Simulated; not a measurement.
**Single-point calculation of LaPtSi**

The run: single-point calculation of LaPtSi (I4₁md, 6 atoms in the cell). Method and program: DFT LDA, scalar-relativistic, plane waves, PAW, no spin polarisation.

The structure derives from a Materials Project entry. Figures and captions count atoms from 1; the log counts them from 0 in places.

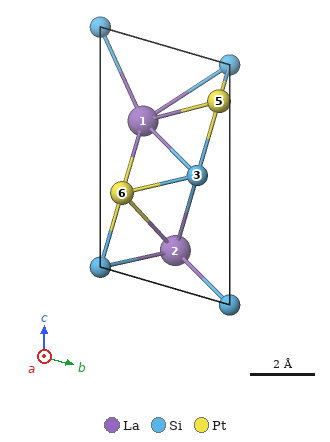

**Figure 1.** The structure (ball-and-stick view of the cell of the calculation, along the a axis; atoms are numbered from 1 in the order of the input).

The input:
```yaml
crystal:
  lattice:
    - [0.0, -4.26972498, 0.0]
    - [4.26972498, 0.0, 0.0]
    - [-2.13486249, 2.13486249, 7.30563825]
  atoms:
    - { symbol: La, position: [0.32996413, 0.32996413, 0.65992826] }
    - { symbol: La, position: [0.07996413, 0.57996413, 0.15992826] }
    - { symbol: Si, position: [0.74962576, 0.74962576, 0.49925152] }
    - { symbol: Si, position: [0.49962576, 0.99962576, 0.99925152] }
    - { symbol: Pt, position: [0.91740911, 0.91740911, 0.83481822] }
    - { symbol: Pt, position: [0.66740911, 0.16740911, 0.33481822] }
basis:
  ecutwfc: 420
  fft_grid_basis: typed
kpoints:
  mp_grid: { grid: [8, 8, 8] }
hamiltonian:
  xc: lda
  pseudopotentials: { kind: paw }
scf:
  occupations: { method: gaussian, width: 0.05 }
output:
  forces: true
  stress: true
  eigenvalues: true
  bader: true
  write_density: true
  volumetric_format: npy
```

Machine: 2 threads of Arm Neoverse N1, 98 GiB of memory available, shared host.

Run as:
```bash
dft run input.yaml --threads 2 --pin off --max-ram 4096MiB --backend cpu --events-out ev --progress --plain --runs-dir out
```

The program's output:
```
Engine: dft, aarch64-unknown-linux-gnu
Pseudopotentials: kind: paw
Pseudopotential: La, paw, valence charge 11, recommended cutoff 420 eV (normal), La.paw
Pseudopotential: Si, paw, valence charge 4, recommended cutoff 420 eV (normal), Si.paw
Pseudopotential: Pt, paw, valence charge 18, recommended cutoff 420 eV (normal), Pt.paw
Functional definition: SPW92
  exchange = slater_x
  correlation = pw_c
Crystal: 6 atoms, lattice volume = 133.186 Å³
Basis set: ecut = 420 eV, 2585 PW (Γ)
Bands: 40, of which v1, the nominal top of the filled ones, is band 33 counted from 1 (32 counted from 0)
Symmetry: 8 space group operations
Space group: I41md (ITA 109), of the structure as read, at distance tolerance 5.1e-5 Å
k-points: 59 of 512 (time reversal used)
Non-local potential: La, projectors of the file, l = 0: 3, l = 1: 2, l = 2: 2, l = 3: 3
Non-local potential: Si, projectors of the file, l = 0: 2, l = 1: 2, l = 2: 2
Non-local potential: Pt, projectors of the file, l = 0: 3, l = 1: 2, l = 2: 2, l = 3: 1
PAW form: soft (Blöchl's): semilocal exchange-correlation on the pseudo side does not see the compensation charge
PAW frozen core: La, regenerated for the run's functional, and the local potential with it (the file was generated under x = pbe(κ = 0.804, μ = 0.2195149727645171), c = pbe(β = 0.06672455060314922))
PAW frozen core: Si, regenerated for the run's functional, and the local potential with it (the file was generated under x = pbe(κ = 0.804, μ = 0.2195149727645171), c = pbe(β = 0.06672455060314922))
PAW frozen core: Pt, regenerated for the run's functional, and the local potential with it (the file was generated under x = pbe(κ = 0.804, μ = 0.2195149727645171), c = pbe(β = 0.06672455060314922))
PAW one-centre angular grid: La, 590 points (default); XC on 64 Gauss nodes
PAW one-centre angular grid: Si, 110 points (default); XC on 64 Gauss nodes
PAW one-centre angular grid: Pt, 590 points (default); XC on 64 Gauss nodes
Initial density: superposition of atomic densities (neutral atoms: chi_scale 0, normalization atom), corrected by the library's trained network
Initial wavefunctions: pseudopotential atomic-orbital guess
Functional: x = slater, c = lda
SCF iter   1: F=—  HF=-37866.358572 eV  |F-HF|=—  |Δ(HF+E_count)|=         —  Δρ=5.32e-3  dr2=2.37e-2  ethr=1.77e-3  ⟨swp⟩=6.8  Hψ=10031  notcnv=0
preconditioner: auto → Kerker (q_TF=auto, 2.427 Å⁻¹)  [metal: Δε(μ)=0.019 eV  Ē_g=8.335 eV  σ=0.050 eV  W_gap=0.21  n_scr=32 (ndim 8)  ℏωp=21.8 eV  f_vac=0.000  D(μ)=4.36/eV (n_scr^D=32)]
SCF iter   2: F=—  HF=-37866.356753 eV  |F-HF|=—  |Δ(HF+E_count)|=   1.82e-3  Δρ=2.78e-3  dr2=5.39e-3  ethr=3.59e-5  ⟨swp⟩=3.1  Hψ=5362  notcnv=0  defer=137
SCF iter   3: F=—  HF=-37866.355857 eV  |F-HF|=—  |Δ(HF+E_count)|=   8.96e-4  Δρ=9.03e-4  dr2=1.14e-3  ethr=8.17e-6  ⟨swp⟩=3.7  Hψ=4516  notcnv=0  defer=137
SCF iter   4: F=—  HF=-37866.355713 eV  |F-HF|=—  |Δ(HF+E_count)|=   1.44e-4  Δρ=2.38e-4  dr2=8.51e-5  ethr=1.73e-6  ⟨swp⟩=2.0  Hψ=3105  notcnv=0  defer=137
SCF iter   5: F=—  HF=-37866.355704 eV  |F-HF|=—  |Δ(HF+E_count)|=   9.91e-6  Δρ=6.25e-5  dr2=8.53e-6  ethr=1.29e-7  ⟨swp⟩=2.4  Hψ=3762  notcnv=0  defer=137
SCF iter   6: F=—  HF=-37866.355702 eV  |F-HF|=—  |Δ(HF+E_count)|=   1.73e-6  Δρ=1.46e-5  dr2=4.59e-7  ethr=1.29e-8  ⟨swp⟩=2.0  Hψ=3512  notcnv=0  defer=137
SCF iter   7: F=-37866.355702 eV  HF=-37866.355702 eV  |F-HF|=1.33e-8  |Δ(HF+E_count)|=   8.56e-8  Δρ=3.69e-6  dr2=2.90e-8  ethr=1.52e-10  ⟨swp⟩=15.7  Hψ=13917  notcnv=0
SCF 1 converged in 7 iterations: F = -37866.355702 eV  dr2 = 2.90e-8
  greatest PAW one-centre occupation: 1.000 electrons in one spin orbital (limit 2), on the Pt atom at site 4 (counted from 0), in its partial waves of l = 0
SCF converged after 7 iterations
Free energy (F): -37866.355702 eV
Harris-Foulkes:  -37866.355702 eV  (|F-HF|=1.33e-8)
Internal energy: -37866.350258 eV  (E = F + TS)
E sigma→0 (E₀):  -37866.352980 eV
Entropy (-TS):   -0.005444 eV (-0.907 meV/atom)
Fermi energy:    13.071911 eV
--- Per-component energies (eV) ---
  E_band       = -610.088937
  E_kinetic    = 1744.751442
  E_local      = -5661.877333  (includes V_loc(G=0)·N_el)
  E_nonlocal   = 663.500718
  E_hartree    = 2187.161663
  E_xc         = -909.733829
  E_vxc        = -997.950104  (∫ρ·V_xc dr)
  E_paw        = -29816.365715  (= ΣΔE_a)
  E_vpaw       = -732.833981  (= ΣTr[D̂ρ^β])
  E_aug_tail   = 0.000355  (compensation charges beyond the density's cutoff)
  E_ewald      = -6075.529391
  E_core_change = 1.741833  (= ΣΔE_core)
  E_smearing   = -0.005444  (= −TS)
  E_closure    = 0.000000  (closes the sum)
  Σ components = -37866.355702   (vs F -37866.355702, Δ=0.00e0)
--- Forces (eV/Å), atoms counted from 1 ---
  atom   1  La     0.00000000     0.00000000     0.00484250
  atom   2  La    -0.00000000     0.00000000     0.00484250
  atom   3  Si    -0.00000000    -0.00000000    -0.02048503
  atom   4  Si     0.00000000     0.00000000    -0.02048503
  atom   5  Pt     0.00000000    -0.00000000     0.01566240
  atom   6  Pt     0.00000000     0.00000000     0.01566240
  max |Σ_I F_I| component: 3.98e-5 eV/Å
--- Stress (GPa, compression-positive) ---
       -5.177134       0.000000       0.000000
        0.000000      -5.177134       0.000000
        0.000000      -0.000000      -6.160209
  P = ⅓ Tr σ = -5.5048 GPa (-55.048 kbar)
--- Band table (eV; the first three rows and the last of 59) ---
  k-point 0: bands = ["-85.5509", "-85.5509", "-39.7341", "-39.7322", "-39.7208", "-39.7208", "-39.5637", "-39.5637", "-19.2936", "-19.2576", "-3.3317", "-2.9078", "-2.9078", "-2.8645", "-2.8645", "-2.8360", "3.6960", "5.3573", "7.9061", "8.1570", "8.7591", "8.7591", "9.2140", "9.3385", "9.6263", "9.6772", "9.6772", "9.8849", "10.2427", "12.7033", "12.7033", "13.3221", "13.4683", "13.4683", "13.6909", "13.8350", "15.1186", "15.1186", "15.2065", "15.2757"]
  k-point 1: bands = ["-85.5509", "-85.5509", "-39.7340", "-39.7323", "-39.7208", "-39.7208", "-39.5637", "-39.5637", "-19.2922", "-19.2590", "-3.3146", "-2.9111", "-2.9111", "-2.8611", "-2.8611", "-2.8570", "3.7492", "5.2721", "7.9362", "8.1382", "8.7445", "8.7445", "9.2384", "9.3384", "9.6355", "9.6961", "9.6961", "9.8744", "10.3140", "12.7148", "12.7148", "13.1449", "13.4501", "13.4501", "13.6854", "13.8551", "15.1278", "15.1278", "15.2069", "15.2802"]
  k-point 2: bands = ["-85.5509", "-85.5509", "-39.7338", "-39.7325", "-39.7208", "-39.7208", "-39.5637", "-39.5637", "-19.2883", "-19.2629", "-3.2652", "-2.9177", "-2.9177", "-2.9157", "-2.8544", "-2.8544", "3.9028", "5.0486", "7.9914", "8.0972", "8.7113", "8.7113", "9.2932", "9.3463", "9.6620", "9.7402", "9.7402", "9.8447", "10.5350", "12.6608", "12.7293", "12.7293", "13.4300", "13.4300", "13.7283", "13.8937", "15.1410", "15.1410", "15.2215", "15.2892"]
  k-point 58: bands = ["-85.5509", "-85.5509", "-39.7329", "-39.7329", "-39.7219", "-39.7219", "-39.5645", "-39.5645", "-19.2454", "-19.2454", "-3.1918", "-3.1918", "-3.1446", "-3.1446", "-2.9475", "-2.9475", "5.0773", "5.0773", "8.3376", "8.3376", "9.1058", "9.1058", "9.4275", "9.4275", "9.8545", "9.8545", "10.3599", "10.3599", "10.4053", "10.4053", "11.8264", "11.8264", "12.4939", "12.4939", "13.3531", "13.3531", "15.2209", "15.2209", "15.2551", "15.2551"]
--- Bader charges: 6 sites ---
  site symbol  charge [e]  shift [e]
     0     La      1.4975     0.0000
     1     La      1.4975     0.0000
     2     Si      0.0742     0.0028
     3     Si      0.0742     0.0028
     4     Pt     -1.5717     0.0028
     5     Pt     -1.5717     0.0028
  estimated error of the sums over rays = 9.2e-4 e
```

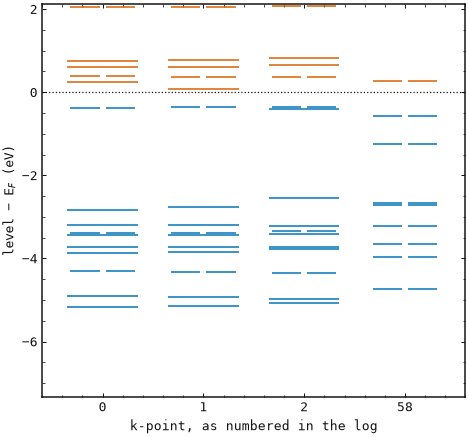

**Figure 2.** Kohn–Sham levels near the Fermi level (dotted) at the few k-points that the log prints; levels within 0.02 eV of each other stand side by side. The system is metallic on the full mesh.

Key numbers:

- outcome: converged
- space group (tolerance 0.01 Å): I4₁md (109)
- electrons treated: 66
- free energy: −37866.3557 eV
- Fermi energy: 13.072 eV
- gap on the k-point mesh: none (metallic)
- pressure: −5.50 GPa
- largest force (length of the vector): 0.020 eV/Å
- wall time: 75 s (CPU time 2.5 min)
- peak memory: 0.5 GiB

Spin–orbit coupling is left out, which matters for Pt. The cell is under a tension of 5.5 GPa at this level, so it is not at its equilibrium volume.
